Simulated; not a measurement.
# The band structure of WS₂

Two layers of WS₂, a = 3.180 Å in the plane. The bands below were calculated with the LDA functional and spin–orbit coupling (a plane-wave cutoff of 420 eV and 12 × 12 × 1 k-points). Zero is the top of the valence band.

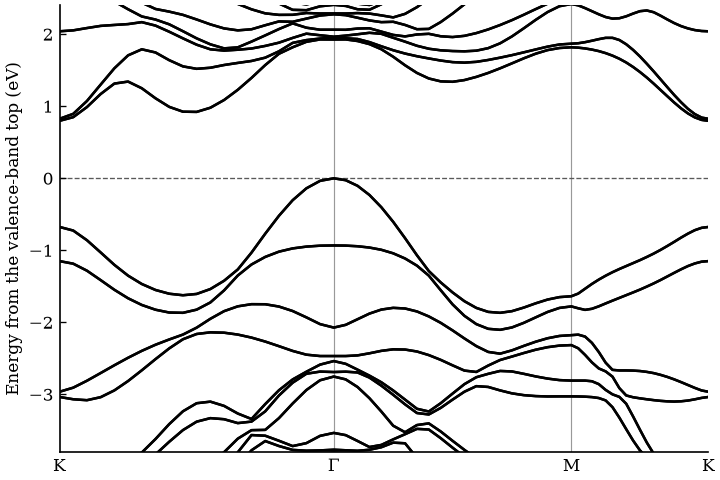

On the lines shown, the highest filled state is at Γ, the lowest empty one at K. That makes an indirect gap of 0.80 eV. Vertical transitions start at 1.47 eV, at K. LDA as a rule gives too small a gap, so the measured one is probably larger.

Run time: 35 s on 8 threads of AMD EPYC 7B13 (Zen 3), shared host (SCF and bands, LDA, spin-orbit, WS2, 6 atoms, k-mesh 12×12×1, cutoff 420 eV).
